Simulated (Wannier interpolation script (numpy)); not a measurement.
# Spin Hall conductivity of In by two programs

In (space group I4/mmm, No. 139); a = 3.251 Å and c = 4.947 Å. The same cell went through two programs with PBE and spin–orbit coupling: the unnamed code with norm-conserving potentials and a cutoff of 760 eV, Quantum ESPRESSO with norm-conserving potentials and 653 eV. Both sets of Wannier functions (6 × 6 × 6 k-points) were summed by one script, so the plot compares the states and their Wannier functions, not the sum. The component σ^z_xy gives the flow along x of spin along z when the field points along y; the unit is (ħ/e) S/cm, and numbers given in ħ/2e are twice as large. Here x lies along a and z along c.

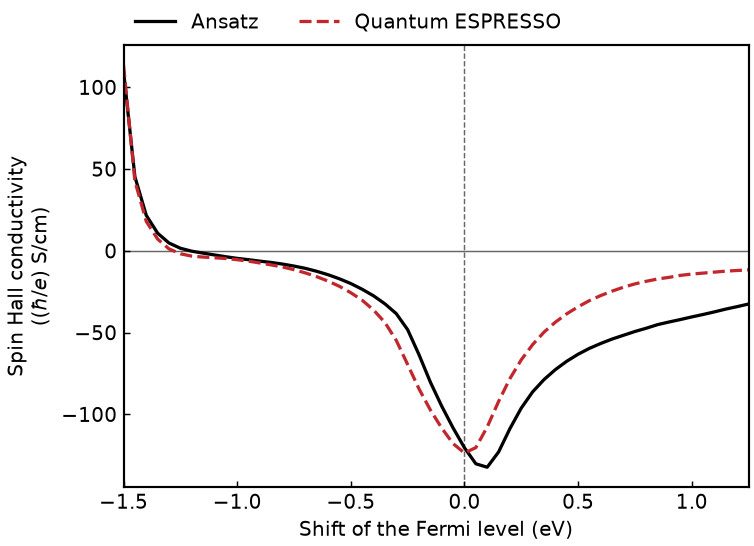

At the Fermi level the spin Hall conductivity σ^z_xy is −120 with the unnamed code and −124 (ħ/e) S/cm with Quantum ESPRESSO. Over the range shown the curves lie at most 31 (ħ/e) S/cm apart, at +0.15 eV, or 23 % of the largest value. What impurities add to the effect isn't part of this sum.

Unless a measurement is named, the values are calculated.

Measured cost of this study's runs, whether or not they are used above (PBE, spin-orbit, In, 1 atom), on shared hosts:

| program | run | k-mesh | cutoff | hardware | wall time |
| --- | --- | --- | --- | --- | --- |
| Wannier interpolation script | sums over meshes up to 120×120×120 | 6×6×6 | 760 eV | 2 threads of Arm Neoverse V2 | 15 s |
| Quantum ESPRESSO's pw.x | SCF | 9×9×9 | 653.1 eV | 2 MPI ranks of Arm Neoverse V2 | 25 s |
| Quantum ESPRESSO's pw.x | states at fixed density | 6×6×6 | 653.1 eV | 2 MPI ranks of Arm Neoverse V2 | 93 s |
| Wannier interpolation script | sums over meshes up to 120×120×120 | 6×6×6 | 653.1 eV | 2 threads of Arm Neoverse V2 | 14 s |

Each time is that of one step. Some steps read the files of earlier runs, which need not all be listed here.
